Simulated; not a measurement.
# Geometry relaxation of Zn₁₂H₆NO₁₄ (part 1 of 5)

The run: geometry relaxation of Zn₁₂H₆NO₁₄ (slab, 33 atoms in the cell). Method and program: DFT PBE+D3(BJ), scalar-relativistic, plane waves, PAW, spin-polarised.

The structure derives from an entry of the Crystallography Open Database. The input holds or restrains some coordinates. Forces given for the steps count only the free coordinates. It belongs to a series of runs on one base structure; here: 1 NH2 a cell, anchor, over a top H site.

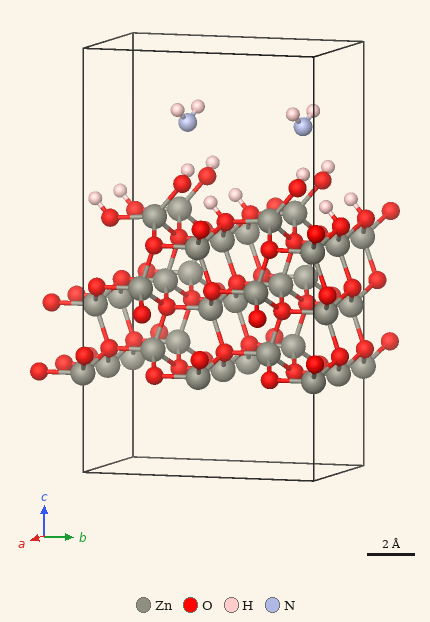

*The starting structure (ball-and-stick view of the 1 × 2 repeat of the cell, with the vacuum cut short, seen slightly off an axis; bonded neighbours outside the cell are drawn too). An atom can appear more than once, as a periodic image.*

Input:
```yaml
crystal:
  lattice:
    - [6.509489454, 0.0, 0.0]
    - [0.0, 5.2564237872, 0.0]
    - [0.0, 0.0, 27.4019619208]
  atoms:
    - { symbol: Zn, position: [0.5, 0.9983827816, 0.2919498985] }
    - { symbol: Zn, position: [0.0, 0.9983827816, 0.2919498985] }
    - { symbol: O, position: [0.5, 0.6195172184, 0.2919498985] }
    - { symbol: O, position: [0.0, 0.6195172184, 0.2919498985] }
    - { symbol: Zn, position: [0.75, 0.4983827816, 0.3262380956] }
    - { symbol: Zn, position: [0.25, 0.4983827816, 0.3262380956] }
    - { symbol: O, position: [0.75, 0.1195172184, 0.3262380956] }
    - { symbol: O, position: [0.25, 0.1195172184, 0.3262380956] }
    - { symbol: Zn, position: [0.75, 0.9983827816, 0.3948144899] }
    - { symbol: Zn, position: [0.25, 0.9983827816, 0.3948144899] }
    - { symbol: O, position: [0.75, 0.6195172184, 0.3948144899] }
    - { symbol: O, position: [0.25, 0.6195172184, 0.3948144899] }
    - { symbol: Zn, position: [0.0, 0.4983827816, 0.429102687] }
    - { symbol: Zn, position: [0.5, 0.4983827816, 0.429102687] }
    - { symbol: O, position: [0.0, 0.1195172184, 0.429102687] }
    - { symbol: O, position: [0.5, 0.1195172184, 0.429102687] }
    - { symbol: Zn, position: [0.0021580733, 0.9922210282, 0.4967583359] }
    - { symbol: Zn, position: [0.5021580733, 0.9922210282, 0.4967583359] }
    - { symbol: O, position: [-0.0009494087, 0.6162271494, 0.4977387459] }
    - { symbol: O, position: [0.4990505913, 0.6162271494, 0.4977387459] }
    - { symbol: Zn, position: [0.2504932657, 0.5119419899, 0.5367012535] }
    - { symbol: Zn, position: [0.7504932657, 0.5119419899, 0.5367012535] }
    - { symbol: O, position: [0.2518971295, 0.128597458, 0.5322717511] }
    - { symbol: O, position: [0.7518971295, 0.128597458, 0.5322717511] }
    - { symbol: O, position: [0.2550980572, 0.7543596285, 0.5900320044] }
    - { symbol: O, position: [0.7550980572, 0.7543596285, 0.5900320044] }
    - { symbol: H, position: [0.1270393882, 0.7462159374, 0.6083764567] }
    - { symbol: H, position: [0.6270393882, 0.7462159374, 0.6083764567] }
    - { symbol: H, position: [0.2512925573, -0.0018016916, 0.5620211648] }
    - { symbol: H, position: [0.7512925573, -0.0018016916, 0.5620211648] }
    - { symbol: "N", position: [0.6270393882, 0.7462159374, 0.6839184929], spin: 1.0 }
    - { symbol: H, position: [0.7488014513, 0.710443225, 0.7063202218] }
    - { symbol: H, position: [0.5052773251, 0.7819886497, 0.7063202218] }
basis:
  ecutwfc: 420
kpoints:
  mp_grid: { grid: [3, 3, 1] }
hamiltonian:
  xc: pbe
  dispersion: d3bj
scf:
  occupations: { method: gaussian, width: 0.05 }
output:
  forces: true
  eigenvalues: true
  populations: true
  write_density: true
  write_potential: true
  elf: true
  volumetric_format: npy
magnetization:
  spin_polarized: true
relax:
  adjacent_minimum: "off"
  f_tol: 0.04
  max_steps: 100
  constraints: [{ sites: [0, 1, 2, 3, 4, 5, 6, 7, 8, 9, 10, 11, 12, 13, 14, 15] }]
efield:
  axis: 3
  dipole_correction: true
  ramp_width: 0.04
```

Hardware: 8 threads of Intel Xeon (Granite Rapids), 32 GiB of memory available, shared host.

Run as:
```bash
dft run input.yaml --threads 8 --pin off --max-ram 20480MiB --backend cpu --events-out ev --progress --plain --runs-dir out
```

What the program printed:
```
Engine: dft, x86_64-unknown-linux-gnu
Pseudopotentials: kind: paw
Pseudopotential: Zn, paw, valence charge 12, recommended cutoff 420 eV (normal), Zn.paw
Pseudopotential: O, paw, valence charge 6, recommended cutoff 420 eV (normal), O.paw
Pseudopotential: H, paw, valence charge 1, recommended cutoff 420 eV (normal), H.paw
Pseudopotential: N, paw, valence charge 5, recommended cutoff 420 eV (normal), N.paw
Functional definition: PBE
  parameter kappa = 0.804
  parameter beta = 0.06672455060314922
  exchange = pbe_x(kappa = kappa, mu = beta*pi^2/3)
  correlation = pbe_c(beta = beta)
Crystal: 33 atoms, lattice volume = 937.603 Å³
Basis set: ecut = 420 eV, 18255 PW (Γ), exchange–correlation on 90×72×384 points (8 copies of the dense FFT grid, shifted against one another)
Bands: 153, of which v1, the nominal top of the filled ones, is band 120 counted from 1 (119 counted from 0)
Symmetry: 1 space group operations
k-points: 5 of 9 (time reversal used)
Non-local potential: Zn, projectors of the file, l = 0: 2, l = 1: 2, l = 2: 3, l = 3: 1
Non-local potential: O, projectors of the file, l = 0: 2, l = 1: 2, l = 2: 1
Non-local potential: H, projectors of the file, l = 0: 2, l = 1: 1
Non-local potential: N, projectors of the file, l = 0: 2, l = 1: 2, l = 2: 1
PAW form: soft (Blöchl's): semilocal exchange-correlation on the pseudo side does not see the compensation charge
PAW one-centre angular grid: Zn, 590 points (default); XC on 64 Gauss nodes
PAW one-centre angular grid: O, 110 points (default); XC on 64 Gauss nodes
PAW one-centre angular grid: H, 110 points (default); XC on 64 Gauss nodes
PAW one-centre angular grid: N, 110 points (default); XC on 64 Gauss nodes
Starting moments: Σ|m| = 1 μB on 1 of 33 sites
Initial wavefunctions: pseudopotential atomic-orbital guess
Functional: x = pbe(κ = 0.804, μ = 0.2195149727645171), c = pbe(β = 0.06672455060314922)
SCF iter   1: F=—  HF=-48282.523449 eV  |F-HF|=—  |Δ(HF+E_count)|=         —  Δρ=4.96e-2 (↑4.49e-2 ↓4.96e-2)  dr2=1.09e2  dr2_m=4.51e-1  M=0.002 μB ∫|m|=0.186 μB  β_m=0.30  ethr=3.10e-3  p=-0.000 e·Å  D=-6.15e-7 V/Å  ΔV_dip=0.00 eV  dr2_dipole=7.99e0  V_vac-E_F(+/−)=8.56/8.56 eV  ⟨swp⟩=6.2  Hψ=6648  notcnv=0  defer=148
efield: sawtooth ramp at fractional position 0.9791 (placed from the atoms, in the widest stretch of the axis that holds none; the zero of the levels goes with the place), width 0.0400; the density the first Hamiltonian is built on has a dipole p = -0.000 e·Å; the dipole correction subtracts the counter field D = -6.15e-7 V/Å, which shifts the + side's vacuum level by +0.00 eV against the − side's; the planar-averaged density in the ramp window peaks in size at 1.4e-6 e/Å³
preconditioner: auto → Resta (q_TF=auto, 2.172 Å⁻¹)  ε∞=3.2  [insulator: Δε(μ)=0.050 eV  Ē_g=12.744 eV  σ=0.050 eV  W_gap=0.51  n_scr=152 (ndim 8)  ℏωp=18.7 eV  f_vac=0.580  D(μ)=11.08/eV (n_scr^D=44)  ε∞_Penn≈3.2  vacuum switching on, ρ_ref=1.2e-2 e/Å³]
spin=Collinear: Resta preconditioning applied to the charge; magnetization (m = ρ↑ − ρ↓) channel mixes plain (no charge-response kernel on spin).
SCF iter   2: F=—  HF=-48266.362934 eV  |F-HF|=—  |Δ(HF+E_count)|=    1.62e1  Δρ=3.17e-2 (↑3.17e-2 ↓2.80e-2)  dr2=1.61e2  dr2_m=1.34e-1  M=0.333 μB ∫|m|=0.380 μB  β_m=0.30  ethr=3.10e-3  p=-1.200 e·Å  D=-2.32e-1 V/Å  ΔV_dip=6.34 eV  dr2_dipole=8.82e1  V_vac-E_F(+/−)=9.08/2.74 eV  ⟨swp⟩=3.0  Hψ=3112  notcnv=0  defer=277  κ⁻¹=1.0e0(r=1)
preconditioner: auto → LDOS  [metal: Δε(μ)=0.010 eV  Ē_g=12.753 eV  σ=0.050 eV  W_gap=0.11  n_scr=152 (ndim 8)  ℏωp=18.7 eV  f_vac=0.583  D(μ)=9.16/eV (n_scr^D=34)]
spin=Collinear: LDOS preconditioning applied to the charge; magnetization (m = ρ↑ − ρ↓) channel mixes plain (no charge-response kernel on spin).
SCF iter   3: F=—  HF=-48258.842759 eV  |F-HF|=—  |Δ(HF+E_count)|=    7.52e0  Δρ=1.90e-2 (↑1.61e-2 ↓1.90e-2)  dr2=8.93e0  dr2_m=4.80e-1  M=1.000 μB ∫|m|=1.044 μB  β_m=1.00  ethr=3.10e-3  p=-0.270 e·Å  D=-5.22e-2 V/Å  ΔV_dip=1.43 eV  dr2_dipole=8.05e-5  V_vac-E_F(+/−)=7.74/6.31 eV  ⟨swp⟩=2.7  Hψ=2923  notcnv=0  defer=264  κ⁻¹=3.5e-2(r=2)
SCF iter   4: F=—  HF=-48257.157180 eV  |F-HF|=—  |Δ(HF+E_count)|=    1.69e0  Δρ=9.70e-3 (↑9.34e-3 ↓9.70e-3)  dr2=1.71e0  dr2_m=4.31e-3  M=1.000 μB ∫|m|=1.068 μB  β_m=1.00  ethr=3.10e-3  p=-0.314 e·Å  D=-6.07e-2 V/Å  ΔV_dip=1.66 eV  dr2_dipole=9.98e-2  V_vac-E_F(+/−)=6.58/4.92 eV  ⟨swp⟩=2.5  Hψ=2929  notcnv=0  defer=288  κ⁻¹=4.9e-3(r=3)
SCF iter   5: F=—  HF=-48256.890062 eV  |F-HF|=—  |Δ(HF+E_count)|=   2.67e-1  Δρ=5.35e-3 (↑5.35e-3 ↓5.31e-3)  dr2=5.59e-1  dr2_m=2.48e-4  M=1.000 μB ∫|m|=1.073 μB  β_m=1.20  ethr=7.14e-4  p=-0.150 e·Å  D=-2.89e-2 V/Å  ΔV_dip=0.79 eV  dr2_dipole=6.03e-2  V_vac-E_F(+/−)=5.61/4.82 eV  ⟨swp⟩=2.0  Hψ=2561  notcnv=0  defer=288
Mixer restart at iter 5: flushing history
spin-set hold released at iteration 5 (site moments contracting): the magnetisation degrees of freedom join the quasi-Newton model from the next iteration; the mixer history was flushed
SCF iter   6: F=—  HF=-48256.832831 eV  |F-HF|=—  |Δ(HF+E_count)|=   5.72e-2  Δρ=3.60e-3 (↑3.58e-3 ↓3.60e-3)  dr2=2.35e-1  dr2_m=3.29e-5  M=1.000 μB ∫|m|=1.075 μB  β_m=0.56  ethr=2.34e-4  p=0.003 e·Å  D=6.73e-4 V/Å  ΔV_dip=-0.02 eV  dr2_dipole=1.36e-2  V_vac-E_F(+/−)=4.81/4.82 eV  ⟨swp⟩=3.2  Hψ=1909  notcnv=0  defer=290
density mixer auto → msr1: gapped (density of states about μ 0.19 of a free-electron gas's, 152 screened modes)
SCF iter   7: F=—  HF=-48256.858471 eV  |F-HF|=—  |Δ(HF+E_count)|=   2.56e-2  Δρ=1.75e-3 (↑1.72e-3 ↓1.75e-3)  dr2=1.67e-1  dr2_m=1.53e-4  M=1.000 μB ∫|m|=1.073 μB  β_m=0.43  ethr=9.84e-5  p=0.101 e·Å  D=1.95e-2 V/Å  ΔV_dip=-0.53 eV  dr2_dipole=1.15e-2  V_vac-E_F(+/−)=4.20/4.74 eV  ⟨swp⟩=3.2  Hψ=2799  notcnv=0  defer=287
SCF iter   8: F=—  HF=-48256.825539 eV  |F-HF|=—  |Δ(HF+E_count)|=   3.29e-2  Δρ=6.87e-4 (↑4.07e-4 ↓6.87e-4)  dr2=2.84e-2  dr2_m=5.39e-4  M=0.972 μB ∫|m|=1.046 μB  β_m=0.59  ethr=6.99e-5  p=0.213 e·Å  D=4.10e-2 V/Å  ΔV_dip=-1.12 eV  dr2_dipole=1.32e-2  V_vac-E_F(+/−)=3.95/5.07 eV  ⟨swp⟩=3.7  Hψ=2740  notcnv=0  defer=283
SCF iter   9: F=—  HF=-48256.824784 eV  |F-HF|=—  |Δ(HF+E_count)|=   7.55e-4  Δρ=3.24e-4 (↑3.24e-4 ↓2.79e-4)  dr2=3.01e-3  dr2_m=1.04e-4  M=0.997 μB ∫|m|=1.069 μB  β_m=0.68  ethr=1.19e-5  p=0.195 e·Å  D=3.77e-2 V/Å  ΔV_dip=-1.03 eV  dr2_dipole=5.34e-4  V_vac-E_F(+/−)=4.01/5.04 eV  ⟨swp⟩=2.6  Hψ=1703  notcnv=0  defer=274
SCF iter  10: F=—  HF=-48256.824926 eV  |F-HF|=—  |Δ(HF+E_count)|=   1.42e-4  Δρ=1.90e-4 (↑1.90e-4 ↓1.76e-4)  dr2=1.17e-3  dr2_m=1.01e-5  M=0.999 μB ∫|m|=1.071 μB  β_m=0.59  ethr=1.26e-6  p=0.188 e·Å  D=3.62e-2 V/Å  ΔV_dip=-0.99 eV  dr2_dipole=7.68e-5  V_vac-E_F(+/−)=4.02/5.01 eV  ⟨swp⟩=2.0  Hψ=2571  notcnv=0  defer=274
SCF iter  11: F=—  HF=-48256.824788 eV  |F-HF|=—  |Δ(HF+E_count)|=   1.38e-4  Δρ=7.71e-5 (↑7.71e-5 ↓6.99e-5)  dr2=2.92e-4  dr2_m=8.34e-7  M=1.000 μB ∫|m|=1.071 μB  β_m=0.58  ethr=4.90e-7  p=0.187 e·Å  D=3.60e-2 V/Å  ΔV_dip=-0.99 eV  dr2_dipole=7.19e-5  V_vac-E_F(+/−)=4.02/5.01 eV  ⟨swp⟩=2.0  Hψ=2438  notcnv=0  defer=274
SCF iter  12: F=—  HF=-48256.824816 eV  |F-HF|=—  |Δ(HF+E_count)|=   2.73e-5  Δρ=5.19e-5 (↑3.93e-5 ↓5.19e-5)  dr2=1.73e-4  dr2_m=1.06e-6  M=1.000 μB ∫|m|=1.072 μB  β_m=0.54  ethr=1.22e-7  p=0.187 e·Å  D=3.61e-2 V/Å  ΔV_dip=-0.99 eV  dr2_dipole=7.09e-5  V_vac-E_F(+/−)=4.02/5.01 eV  ⟨swp⟩=2.0  Hψ=2364  notcnv=0  defer=274
SCF iter  13: F=—  HF=-48256.824831 eV  |F-HF|=—  |Δ(HF+E_count)|=   1.56e-5  Δρ=4.67e-5 (↑2.11e-5 ↓4.67e-5)  dr2=1.34e-4  dr2_m=3.05e-6  M=1.000 μB ∫|m|=1.072 μB  β_m=0.48  ethr=7.23e-8  p=0.187 e·Å  D=3.60e-2 V/Å  ΔV_dip=-0.99 eV  dr2_dipole=6.82e-5  V_vac-E_F(+/−)=4.02/5.00 eV  ⟨swp⟩=2.0  Hψ=1485  notcnv=0  defer=274
SCF iter  14: F=—  HF=-48256.824820 eV  |F-HF|=—  |Δ(HF+E_count)|=   1.14e-5  Δρ=3.91e-5 (↑1.78e-5 ↓3.91e-5)  dr2=8.73e-5  dr2_m=2.88e-6  M=1.000 μB ∫|m|=1.072 μB  β_m=0.49  ethr=5.61e-8  p=0.185 e·Å  D=3.58e-2 V/Å  ΔV_dip=-0.98 eV  dr2_dipole=4.29e-5  V_vac-E_F(+/−)=4.02/5.00 eV  ⟨swp⟩=1.1  Hψ=1257  notcnv=0  defer=274
SCF iter  15: F=—  HF=-48256.824813 eV  |F-HF|=—  |Δ(HF+E_count)|=   6.89e-6  Δρ=3.27e-5 (↑1.53e-5 ↓3.27e-5)  dr2=6.24e-5  dr2_m=2.15e-6  M=1.000 μB ∫|m|=1.072 μB  β_m=0.55  ethr=3.65e-8  p=0.185 e·Å  D=3.56e-2 V/Å  ΔV_dip=-0.98 eV  dr2_dipole=3.14e-5  V_vac-E_F(+/−)=4.02/5.00 eV  ⟨swp⟩=1.2  Hψ=1313  notcnv=0  defer=274
iter 16 did not close the SCF: its close was put off for a magnetic moment that had not settled (scf_convergence_deferred on its scf_iter line)
SCF iter  16: F=-48256.824755 eV  HF=-48256.824804 eV  |F-HF|=4.88e-5  |Δ(HF+E_count)|=   9.12e-6  Δρ=2.47e-5 (↑1.26e-5 ↓2.47e-5)  dr2=3.62e-5  dr2_m=1.28e-6  M=1.000 μB ∫|m|=1.072 μB  β_m=0.62  ethr=1.67e-8  p=0.183 e·Å  D=3.54e-2 V/Å  ΔV_dip=-0.97 eV  dr2_dipole=1.82e-5  V_vac-E_F(+/−)=4.02/4.99 eV  ⟨swp⟩=25.0  Hψ=16852  notcnv=0
SCF iter  17: F=-48256.824792 eV  HF=-48256.824792 eV  |F-HF|=9.40e-8  |Δ(HF+E_count)|=   1.20e-5  Δρ=7.16e-6 (↑7.16e-6 ↓6.90e-6)  dr2=2.18e-6  dr2_m=1.93e-8  M=1.000 μB ∫|m|=1.072 μB  ethr=1.51e-8  p=0.180 e·Å  D=3.48e-2 V/Å  ΔV_dip=-0.95 eV  dr2_dipole=3.67e-7  V_vac-E_F(+/−)=4.03/4.99 eV  ⟨swp⟩=13.2  Hψ=13675  notcnv=0
SCF 1 converged in 17 iterations: F = -48256.824792 eV  dr2 = 2.18e-6
  greatest PAW one-centre occupation: 0.988 electrons in one spin orbital (limit 2), on the Zn atom at site 0 (counted from 0), in its partial waves of l = 2
relax step   1: F+E_penalty+E_count = -48256.82479181 eV  Δ(F+E_penalty+E_count) = +0.000e0 eV  max|allowed force component| = 6.437e-1 eV/Å  Δτ_max = 0.0000 Å  (17 SCF iters, dr2 threshold 4.00e-5 eV, accepted)
Initial density: handed on by an earlier stage of this run
Starting moments: Σ|m| = 1 μB on 1 of 33 sites; this step starts from the density that it was given
Initial wavefunctions: those handed on with the density
iter 1 solved again at ethr=2.12e-4 eV; its pass at ethr=3.10e-3 eV (dr2=5.06e-1 eV) is discarded
```

Run time: the PBE+D3(BJ) relaxation behind this (33 atoms in its input) took 6.2 min (wall time) on 8 threads of Intel Xeon 6975P-C (Granite Rapids). The machine was shared, and the program was a development build.
